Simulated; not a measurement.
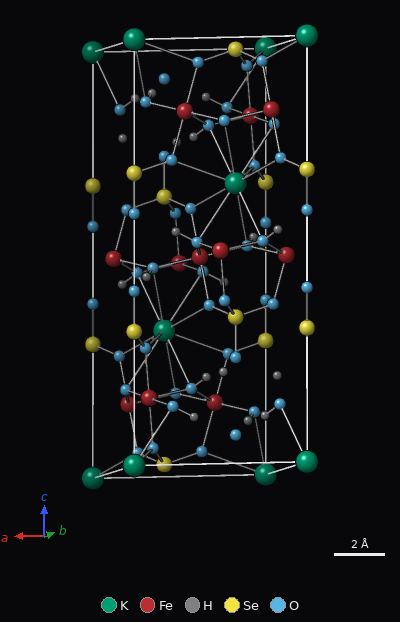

Fig. 1: The structure as given in the input (ball-and-stick view of the cell 3 times as large as that of the calculation, set on its symmetry axes, seen at an oblique angle). An atom can appear more than once, as a periodic image.

Geometry relaxation, with input and output: KFe3H6Se2O14 (part 1 of 3)

The run: geometry relaxation of KFe3H6Se2O14 (R-3m, 26 atoms in the cell). Method and program: DFT, PBE, plane-wave PAW, default files, scalar-relativistic, spin-polarised.

It belongs to a series of runs on one base structure; here: volume scaled by 0.99, ions relaxed.

Input:
```yaml
crystal:
  lattice:
    - [3.6827417137, 2.1262319198, 5.8131592746]
    - [-3.6827417137, 2.1262319198, 5.8131592746]
    - [0.0, -4.2524638396, 5.8131592746]
  atoms:
    - { symbol: K, position: [0.0, 0.0, 0.0] }
    - { symbol: Fe, position: [0.5, 0.0, 0.0], spin: 5.0 }
    - { symbol: Fe, position: [0.0, 0.5, 0.0], spin: 5.0 }
    - { symbol: Fe, position: [0.0, 0.0, 0.5], spin: 5.0 }
    - { symbol: H, position: [0.3131101822, 0.3131101822, 0.7230218548] }
    - { symbol: H, position: [0.7230218548, 0.3131101822, 0.3131101822] }
    - { symbol: H, position: [0.3131101822, 0.7230218548, 0.3131101822] }
    - { symbol: H, position: [0.2769781452, 0.6868898178, 0.6868898178] }
    - { symbol: H, position: [0.6868898178, 0.6868898178, 0.2769781452] }
    - { symbol: H, position: [0.6868898178, 0.2769781452, 0.6868898178] }
    - { symbol: Se, position: [0.31402437, 0.31402437, 0.31402437] }
    - { symbol: Se, position: [0.68597563, 0.68597563, 0.68597563] }
    - { symbol: O, position: [0.4091075853, 0.4091075853, 0.4091075853] }
    - { symbol: O, position: [0.5908924147, 0.5908924147, 0.5908924147] }
    - { symbol: O, position: [0.5282824259, 0.1588986124, 0.1588986124] }
    - { symbol: O, position: [0.1588986124, 0.5282824259, 0.1588986124] }
    - { symbol: O, position: [0.1588986124, 0.1588986124, 0.5282824259] }
    - { symbol: O, position: [0.8411013876, 0.8411013876, 0.4717175741] }
    - { symbol: O, position: [0.8411013876, 0.4717175741, 0.8411013876] }
    - { symbol: O, position: [0.4717175741, 0.8411013876, 0.8411013876] }
    - { symbol: O, position: [0.2670953131, 0.2670953131, 0.8870210686] }
    - { symbol: O, position: [0.8870210686, 0.2670953131, 0.2670953131] }
    - { symbol: O, position: [0.2670953131, 0.8870210686, 0.2670953131] }
    - { symbol: O, position: [0.1129789314, 0.7329046869, 0.7329046869] }
    - { symbol: O, position: [0.7329046869, 0.7329046869, 0.1129789314] }
    - { symbol: O, position: [0.7329046869, 0.1129789314, 0.7329046869] }
magnetization:
  spin_polarized: true
kpoints:
  mp_grid: { grid: [6, 6, 6] }
scf:
  occupations: { method: fermi_dirac, width: 0.05 }
hamiltonian:
  xc: pbe
  pseudopotentials: { kind: paw }
output:
  forces: true
  stress: true
  populations: true
  efg:
    quadrupole_moments_barn: { K: 0.0603, Fe: 0.16, H: 0.00285783, O: -0.02558 }
    contact_densities: true
relax:
  f_tol: 0.02
  max_steps: 60
```

Run as:
```bash
dft run input.yaml --threads 2 --pin off --max-ram 5120MiB --backend cpu --events-out ev --progress --plain --runs-dir out
```

Output:
```
Warning: where an SCF of this run starts from atoms to list the orders of its open shells, Fe (sites 1, 2, 3, from 0) starts with 4.00 μB on its 3d shell, in the place of the 5.00 μB that the deck gives it: its open shells can hold no more by Hund's first rule. To start from spheres of the given moment, type scf.initial_density.shell_occupations: []
Warning: output.stress: scf.convergence.dr2_threshold = 1e-7 eV (the SCF's general default) is looser than the 2.6e-9 eV advised for a printed stress (1e-10 eV for each atom of the cell: 26). What an SCF threshold leaves in a stress goes as its square root, and in the free energy as the threshold itself, and one threshold admits the most on a small cell: of the crystals measured, under no hybrid functional and no lock of the moments, on runs that ended without the residual-converged pass, on stresses that held no estimate of that error, the worst erred by over 100 MPa in a component at 1e-7 eV an atom and by under 5 at 1e-10. Every solve of this run answers to scf.convergence.dr2_threshold, and the tensor of one is reported: a single SCF on the reported geometry and on this run's grids (its basis.xc_grid and basis.ecutrho_ratio typed), with scf.convergence.dr2_threshold at 2.6e-9 eV or tighter, prints it and tightens no other solve. Else set scf.convergence.dr2_threshold to 2.6e-9 eV or tighter. The threshold is an SCF's pass mark: one that does not reach it within its budget of iterations ends unconverged, or closes short of it on a stop that the run arms, and scf.convergence.dr2_threshold's page says what that costs each kind of run
Engine: dft, x86_64-unknown-linux-gnu
Pseudopotentials: kind: paw
Pseudopotential: K, paw, valence charge 9, recommended cutoff 420 eV (normal), K.paw
Pseudopotential: Fe, paw, valence charge 16, recommended cutoff 420 eV (normal), Fe.paw
Pseudopotential: H, paw, valence charge 1, recommended cutoff 420 eV (normal), H.paw
Pseudopotential: Se, paw, valence charge 16, recommended cutoff 420 eV (normal), Se.paw
Pseudopotential: O, paw, valence charge 6, recommended cutoff 420 eV (normal), O.paw
Functional definition: PBE
  parameter kappa = 0.804
  parameter beta = 0.06672455060314922
  exchange = pbe_x(kappa = kappa, mu = beta*pi^2/3)
  correlation = pbe_c(beta = beta)
Crystal: 26 atoms, lattice volume = 273.115 Å³
Basis set: ecut = 420 eV, 5341 PW (Γ), exchange–correlation on 100×100×100 points (8 copies of the dense FFT grid, shifted against one another)
Bands: 123, of which v1, the nominal top of the filled ones, is band 90 counted from 1 (89 counted from 0)
Symmetry: 12 space group operations
Space group: R-3m (ITA 166), of the structure as read, at distance tolerance 6.5e-5 Å
Magnetic group: BNS 166.97 (UNI 1327), of the structure as read, at distance tolerance 6.5e-5 Å
k-points: 32 of 216
Non-local potential: K, projectors of the file, l = 0: 3, l = 1: 2, l = 2: 2
Non-local potential: Fe, projectors of the file, l = 0: 3, l = 1: 2, l = 2: 3, l = 3: 1
Non-local potential: H, projectors of the file, l = 0: 2, l = 1: 1
Non-local potential: Se, projectors of the file, l = 0: 2, l = 1: 2, l = 2: 3, l = 3: 1
Non-local potential: O, projectors of the file, l = 0: 2, l = 1: 2, l = 2: 1
PAW form: soft (Blöchl's): semilocal exchange-correlation on the pseudo side does not see the compensation charge
PAW one-centre angular grid: K, 110 points (default); XC on 64 Gauss nodes
PAW one-centre angular grid: Fe, 590 points (default); XC on 64 Gauss nodes
PAW one-centre angular grid: H, 110 points (default); XC on 64 Gauss nodes
PAW one-centre angular grid: Se, 590 points (default); XC on 64 Gauss nodes
PAW one-centre angular grid: O, 110 points (default); XC on 64 Gauss nodes
Initial density: superposition of atomic densities (chi_scale 0.1, normalization cell, long waves kept (reshape's long-wave potential 0.16 eV rms))
Starting moments: Σ|m| = 15 μB on 3 of 26 sites
Initial wavefunctions: pseudopotential atomic-orbital guess
Functional: x = pbe(κ = 0.804, μ = 0.2195149727645171), c = pbe(β = 0.06672455060314922)
SCF iter   1: F=—  HF=-33967.754550 eV  |F-HF|=—  |Δ(HF+E_count)|=         —  Δρ=1.34e-1 (↑1.09e-1 ↓1.34e-1)  dr2=2.58e2  dr2_m=2.54e0  M=8.887 μB ∫|m|=10.788 μB  β_m=0.30  ethr=3.10e-3  ⟨swp⟩=6.5  Hψ=32043  notcnv=0  defer=216
Mixer restart at iter 1: flushing history
preconditioner: auto → Kerker (q_TF=auto, 2.543 Å⁻¹)  [metal: Δε(μ)=0.002 eV  Ē_g=14.881 eV  σ=0.050 eV  W_gap=0.01  n_scr=64 (ndim 8)  ℏωp=25.9 eV  f_vac=0.027  D(μ)=33.52/eV (n_scr^D=512)]
spin=Collinear: Kerker preconditioning applied to the charge; magnetization (m = ρ↑ − ρ↓) channel mixes plain (no charge-response kernel on spin).
SCF iter   2: F=—  HF=-33960.316750 eV  |F-HF|=—  |Δ(HF+E_count)|=    7.44e0  Δρ=5.00e-2 (↑5.00e-2 ↓4.88e-2)  dr2=4.48e1  dr2_m=3.82e-1  M=11.531 μB ∫|m|=11.583 μB  β_m=0.32  ethr=3.10e-3  ⟨swp⟩=3.2  Hψ=17462  notcnv=0  defer=1400
SCF iter   3: F=—  HF=-33954.463599 eV  |F-HF|=—  |Δ(HF+E_count)|=    5.85e0  Δρ=2.99e-2 (↑2.85e-2 ↓2.99e-2)  dr2=2.20e1  dr2_m=2.09e-1  M=11.362 μB ∫|m|=11.457 μB  β_m=0.47  ethr=3.10e-3  ⟨swp⟩=2.7  Hψ=13503  notcnv=0  defer=1420
SCF iter   4: F=—  HF=-33950.125218 eV  |F-HF|=—  |Δ(HF+E_count)|=    4.34e0  Δρ=1.40e-2 (↑1.21e-2 ↓1.40e-2)  dr2=6.67e0  dr2_m=4.08e-2  M=11.209 μB ∫|m|=11.300 μB  β_m=0.57  ethr=3.10e-3  ⟨swp⟩=3.1  Hψ=13376  notcnv=0  defer=1449
SCF iter   5: F=—  HF=-33949.028087 eV  |F-HF|=—  |Δ(HF+E_count)|=    1.10e0  Δρ=1.01e-2 (↑8.52e-3 ↓1.01e-2)  dr2=1.88e0  dr2_m=3.53e-2  M=11.285 μB ∫|m|=11.407 μB  β_m=0.74  ethr=3.10e-3  ⟨swp⟩=3.2  Hψ=10598  notcnv=0  defer=1390
SCF iter   6: F=—  HF=-33948.757314 eV  |F-HF|=—  |Δ(HF+E_count)|=   2.71e-1  Δρ=7.68e-3 (↑7.68e-3 ↓5.95e-3)  dr2=4.91e-1  dr2_m=5.25e-2  M=11.583 μB ∫|m|=11.683 μB  β_m=0.80  ethr=1.05e-3  ⟨swp⟩=2.8  Hψ=10698  notcnv=0  defer=1335
SCF iter   7: F=—  HF=-33948.942040 eV  |F-HF|=—  |Δ(HF+E_count)|=         —  Δρ=1.75e-2 (↑1.75e-2 ↓1.71e-2)  dr2=3.06e-1  dr2_m=6.47e-1  M=12.931 μB ∫|m|=12.976 μB  β_m=1.00  ethr=2.74e-4  ⟨swp⟩=2.4  Hψ=12483  notcnv=0  defer=1335
Mixer restart at iter 7: flushing history
SCF iter   8: F=—  HF=-33948.816836 eV  |F-HF|=—  |Δ(HF+E_count)|=   1.25e-1  Δρ=3.36e-3 (↑2.28e-3 ↓3.36e-3)  dr2=1.24e-1  dr2_m=4.12e-3  M=12.962 μB ∫|m|=13.017 μB  β_m=0.80  ethr=2.79e-5  ⟨swp⟩=3.0  Hψ=15654  notcnv=0  defer=1335
SCF iter   9: F=—  HF=-33948.802992 eV  |F-HF|=—  |Δ(HF+E_count)|=         —  Δρ=1.81e-3 (↑1.81e-3 ↓1.45e-3)  dr2=6.88e-2  dr2_m=2.31e-3  M=13.001 μB ∫|m|=13.056 μB  β_m=0.80  ethr=2.79e-5  ⟨swp⟩=2.0  Hψ=14848  notcnv=0  defer=1332
Mixer restart at iter 9: flushing history
SCF iter  10: F=—  HF=-33948.795433 eV  |F-HF|=—  |Δ(HF+E_count)|=   7.56e-3  Δρ=1.10e-3 (↑8.02e-4 ↓1.10e-3)  dr2=4.17e-2  dr2_m=3.34e-4  M=13.010 μB ∫|m|=13.066 μB  β_m=0.90  ethr=2.79e-5  ⟨swp⟩=2.7  Hψ=13233  notcnv=0  defer=1332
SCF iter  11: F=—  HF=-33948.790357 eV  |F-HF|=—  |Δ(HF+E_count)|=   5.08e-3  Δρ=1.19e-3 (↑1.08e-3 ↓1.19e-3)  dr2=2.42e-2  dr2_m=1.16e-4  M=13.008 μB ∫|m|=13.064 μB  β_m=0.81  ethr=2.33e-5  ⟨swp⟩=2.5  Hψ=12316  notcnv=0  defer=1332
SCF iter  12: F=—  HF=-33948.784425 eV  |F-HF|=—  |Δ(HF+E_count)|=   5.93e-3  Δρ=6.58e-4 (↑6.58e-4 ↓3.72e-4)  dr2=4.88e-3  dr2_m=2.46e-4  M=13.011 μB ∫|m|=13.067 μB  β_m=0.84  ethr=1.35e-5  ⟨swp⟩=2.0  Hψ=14152  notcnv=0  defer=1332
SCF iter  13: F=—  HF=-33948.782570 eV  |F-HF|=—  |Δ(HF+E_count)|=   1.85e-3  Δρ=2.62e-4 (↑1.53e-4 ↓2.62e-4)  dr2=9.38e-4  dr2_m=3.11e-5  M=13.006 μB ∫|m|=13.063 μB  β_m=0.87  ethr=2.73e-6  ⟨swp⟩=2.2  Hψ=13166  notcnv=0  defer=1332
SCF iter  14: F=—  HF=-33948.782283 eV  |F-HF|=—  |Δ(HF+E_count)|=   2.87e-4  Δρ=2.28e-4 (↑8.57e-5 ↓2.28e-4)  dr2=1.76e-4  dr2_m=2.03e-5  M=13.007 μB ∫|m|=13.064 μB  β_m=0.93  ethr=5.24e-7  ⟨swp⟩=2.0  Hψ=12896  notcnv=0  defer=1332
SCF iter  15: F=—  HF=-33948.782315 eV  |F-HF|=—  |Δ(HF+E_count)|=   3.17e-5  Δρ=9.83e-5 (↑3.85e-5 ↓9.83e-5)  dr2=3.92e-5  dr2_m=4.85e-6  M=13.008 μB ∫|m|=13.064 μB  β_m=0.96  ethr=9.81e-8  ⟨swp⟩=2.0  Hψ=12979  notcnv=0  defer=1332
SCF iter  16: F=—  HF=-33948.782318 eV  |F-HF|=—  |Δ(HF+E_count)|=   2.85e-6  Δρ=5.58e-5 (↑1.82e-5 ↓5.58e-5)  dr2=1.11e-5  dr2_m=1.87e-6  M=13.008 μB ∫|m|=13.064 μB  β_m=0.98  ethr=2.19e-8  ⟨swp⟩=2.1  Hψ=13324  notcnv=0  defer=1332
SCF iter  17: F=—  HF=-33948.782320 eV  |F-HF|=—  |Δ(HF+E_count)|=   2.79e-6  Δρ=1.13e-5 (↑6.81e-6 ↓1.13e-5)  dr2=1.65e-6  dr2_m=3.97e-8  M=13.008 μB ∫|m|=13.064 μB  β_m=0.99  ethr=6.18e-9  ⟨swp⟩=2.0  Hψ=12057  notcnv=0  defer=1332
SCF iter  18: F=-33948.782320 eV  HF=-33948.782320 eV  |F-HF|=3.88e-7  |Δ(HF+E_count)|=   2.66e-8  Δρ=6.16e-6 (↑4.39e-6 ↓6.16e-6)  dr2=5.32e-7  dr2_m=6.57e-9  M=13.008 μB ∫|m|=13.064 μB  ethr=9.21e-10  ⟨swp⟩=2.0  Hψ=23102  notcnv=0
SCF 1 converged in 18 iterations: F = -33948.782320 eV  dr2 = 5.32e-7
  greatest PAW one-centre occupation: 1.003 electrons in one spin orbital (limit 2), on the Fe atom at site 3 (counted from 0), in its partial waves of l = 1
relax step   1: F+E_penalty+E_count = -33948.78232006 eV  Δ(F+E_penalty+E_count) = +0.000e0 eV  max|allowed force component| = 1.885e-1 eV/Å  Δτ_max = 0.0000 Å  (18 SCF iters, dr2 threshold 1.00e-5 eV, accepted)
Initial density: handed on by an earlier stage of this run
Starting moments: Σ|m| = 15 μB on 3 of 26 sites; this step starts from the density that it was given
Initial wavefunctions: those handed on with the density
iter 1 solved again at ethr=1.24e-6 eV; its pass at ethr=3.10e-3 eV (dr2=2.22e-3 eV) is discarded
SCF iter   1: F=—  HF=-33948.787167 eV  |F-HF|=—  |Δ(HF+E_count)|=         —  Δρ=7.69e-4 (↑7.39e-4 ↓7.69e-4)  dr2=2.19e-3  dr2_m=2.66e-5  M=13.008 μB ∫|m|=13.065 μB  β_m=0.65  ethr=1.24e-6  ⟨swp⟩=2.0  Hψ=23523  notcnv=0  defer=1330
preconditioner: auto → Kerker (q_TF=auto, 2.269 Å⁻¹)  [metal: Δε(μ)=0.001 eV  Ē_g=14.686 eV  σ=0.050 eV  W_gap=0.01  n_scr=58 (ndim 8)  ℏωp=25.9 eV  f_vac=0.108  D(μ)=11.54/eV (n_scr^D=112)]
spin=Collinear: Kerker preconditioning applied to the charge; magnetization (m = ρ↑ − ρ↓) channel mixes plain (no charge-response kernel on spin).
SCF iter   2: F=—  HF=-33948.787077 eV  |F-HF|=—  |Δ(HF+E_count)|=   9.05e-5  Δρ=3.10e-4 (↑3.10e-4 ↓3.07e-4)  dr2=4.14e-4  dr2_m=7.20e-6  M=13.007 μB ∫|m|=13.064 μB  β_m=0.53  ethr=1.22e-6  ⟨swp⟩=2.0  Hψ=11567  notcnv=0  defer=1330
SCF iter   3: F=—  HF=-33948.787084 eV  |F-HF|=—  |Δ(HF+E_count)|=   7.54e-6  Δρ=1.49e-4 (↑1.46e-4 ↓1.49e-4)  dr2=1.43e-4  dr2_m=1.51e-6  M=13.008 μB ∫|m|=13.065 μB  β_m=0.67  ethr=2.31e-7  ⟨swp⟩=2.0  Hψ=9927  notcnv=0  defer=1330
SCF iter   4: F=—  HF=-33948.787094 eV  |F-HF|=—  |Δ(HF+E_count)|=   1.02e-5  Δρ=5.15e-5 (↑3.98e-5 ↓5.15e-5)  dr2=3.03e-5  dr2_m=1.41e-6  M=13.009 μB ∫|m|=13.066 μB  β_m=0.83  ethr=7.97e-8  ⟨swp⟩=1.8  Hψ=8658  notcnv=0  defer=1330
SCF iter   5: F=—  HF=-33948.787096 eV  |F-HF|=—  |Δ(HF+E_count)|=   1.61e-6  Δρ=3.15e-5 (↑2.96e-5 ↓3.15e-5)  dr2=1.59e-5  dr2_m=5.47e-7  M=13.010 μB ∫|m|=13.066 μB  β_m=0.85  ethr=1.69e-8  ⟨swp⟩=2.1  Hψ=11796  notcnv=0  defer=1330
SCF iter   6: F=—  HF=-33948.787094 eV  |F-HF|=—  |Δ(HF+E_count)|=   2.28e-6  Δρ=2.35e-5 (↑1.26e-5 ↓2.35e-5)  dr2=3.45e-6  dr2_m=1.58e-7  M=13.010 μB ∫|m|=13.067 μB  β_m=0.84  ethr=8.90e-9  ⟨swp⟩=2.0  Hψ=10746  notcnv=0  defer=1330
SCF iter   7: F=—  HF=-33948.787093 eV  |F-HF|=—  |Δ(HF+E_count)|=   3.93e-7  Δρ=2.36e-5 (↑7.09e-6 ↓2.36e-5)  dr2=2.29e-6  dr2_m=3.84e-7  M=13.010 μB ∫|m|=13.067 μB  β_m=0.90  ethr=1.24e-9  ⟨swp⟩=4.0  Hψ=21438  notcnv=0
SCF iter   8: F=-33948.787092 eV  HF=-33948.787093 eV  |F-HF|=4.87e-7  |Δ(HF+E_count)|=   2.86e-7  Δρ=1.14e-5 (↑3.41e-6 ↓1.14e-5)  dr2=6.09e-7  dr2_m=1.05e-7  M=13.010 μB ∫|m|=13.067 μB  ethr=1.24e-9  ⟨swp⟩=3.0  Hψ=18767  notcnv=0
SCF 2 converged in 8 iterations: F = -33948.787092 eV  dr2 = 6.09e-7
relax step   2: F+E_penalty+E_count = -33948.78709249 eV  Δ(F+E_penalty+E_count) = -4.772e-3 eV  max|allowed force component| = 1.227e-1 eV/Å  Δτ_max = 0.0080 Å  (8 SCF iters, dr2 threshold 2.22e-6 eV, accepted)
SCF iter   1: F=—  HF=-33948.788948 eV  |F-HF|=—  |Δ(HF+E_count)|=         —  Δρ=7.18e-4 (↑6.76e-4 ↓7.18e-4)  dr2=1.75e-3  dr2_m=3.17e-5  M=13.008 μB ∫|m|=13.065 μB  β_m=0.65  ethr=7.57e-6  ⟨swp⟩=3.8  Hψ=15200  notcnv=0  defer=1329
preconditioner: auto → Kerker (q_TF=auto, 2.269 Å⁻¹)  [metal: Δε(μ)=0.002 eV  Ē_g=14.670 eV  σ=0.050 eV  W_gap=0.01  n_scr=58 (ndim 8)  ℏωp=25.9 eV  f_vac=0.107  D(μ)=11.54/eV (n_scr^D=112)]
spin=Collinear: Kerker preconditioning applied to the charge; magnetization (m = ρ↑ − ρ↓) channel mixes plain (no charge-response kernel on spin).
SCF iter   2: F=—  HF=-33948.788625 eV  |F-HF|=—  |Δ(HF+E_count)|=   3.23e-4  Δρ=2.77e-4 (↑2.73e-4 ↓2.77e-4)  dr2=3.00e-4  dr2_m=1.10e-5  M=13.006 μB ∫|m|=13.064 μB  β_m=0.50  ethr=9.75e-7  ⟨swp⟩=2.0  Hψ=12852  notcnv=0  defer=1329
SCF iter   3: F=—  HF=-33948.788625 eV  |F-HF|=—  |Δ(HF+E_count)|=   4.08e-7  Δρ=1.39e-4 (↑1.27e-4 ↓1.39e-4)  dr2=7.08e-5  dr2_m=2.95e-6  M=13.007 μB ∫|m|=13.064 μB  β_m=0.62  ethr=1.68e-7  ⟨swp⟩=2.0  Hψ=9941  notcnv=0  defer=1329
SCF iter   4: F=—  HF=-33948.788635 eV  |F-HF|=—  |Δ(HF+E_count)|=   9.83e-6  Δρ=4.30e-5 (↑3.18e-5 ↓4.30e-5)  dr2=1.01e-5  dr2_m=7.98e-7  M=13.007 μB ∫|m|=13.065 μB  β_m=0.74  ethr=3.96e-8  ⟨swp⟩=2.0  Hψ=10554  notcnv=0  defer=1329
SCF iter   5: F=—  HF=-33948.788637 eV  |F-HF|=—  |Δ(HF+E_count)|=   2.21e-6  Δρ=2.43e-5 (↑1.59e-5 ↓2.43e-5)  dr2=3.93e-6  dr2_m=3.89e-7  M=13.008 μB ∫|m|=13.065 μB  β_m=0.84  ethr=5.64e-9  ⟨swp⟩=2.1  Hψ=12081  notcnv=0  defer=1329
SCF iter   6: F=—  HF=-33948.788637 eV  |F-HF|=—  |Δ(HF+E_count)|=   3.09e-7  Δρ=1.04e-5 (↑1.04e-5 ↓9.96e-6)  dr2=7.65e-7  dr2_m=7.66e-8  M=13.008 μB ∫|m|=13.066 μB  β_m=0.86  ethr=2.19e-9  ⟨swp⟩=2.0  Hψ=11037  notcnv=0  defer=1329
SCF iter   7: F=-33948.788637 eV  HF=-33948.788637 eV  |F-HF|=2.41e-7  |Δ(HF+E_count)|=   7.89e-8  Δρ=9.51e-6 (↑3.34e-6 ↓9.51e-6)  dr2=2.98e-7  dr2_m=6.38e-8  M=13.008 μB ∫|m|=13.066 μB  ethr=4.27e-10  ⟨swp⟩=2.8  Hψ=27486  notcnv=0
SCF 3 converged in 7 iterations: F = -33948.788637 eV  dr2 = 2.98e-7
relax step   3: F+E_penalty+E_count = -33948.78863717 eV  Δ(F+E_penalty+E_count) = -1.545e-3 eV  max|allowed force component| = 3.086e-2 eV/Å  Δτ_max = 0.0081 Å  (7 SCF iters, dr2 threshold 9.41e-7 eV, accepted)
```

Cost: the run behind this (26 atoms in its input) needed 10 min of wall time on 2 threads of Intel Xeon at 2.5 GHz (Skylake/Cascade Lake), with a peak memory of 2.1 GiB. The host was shared with other jobs. The program was a development build.
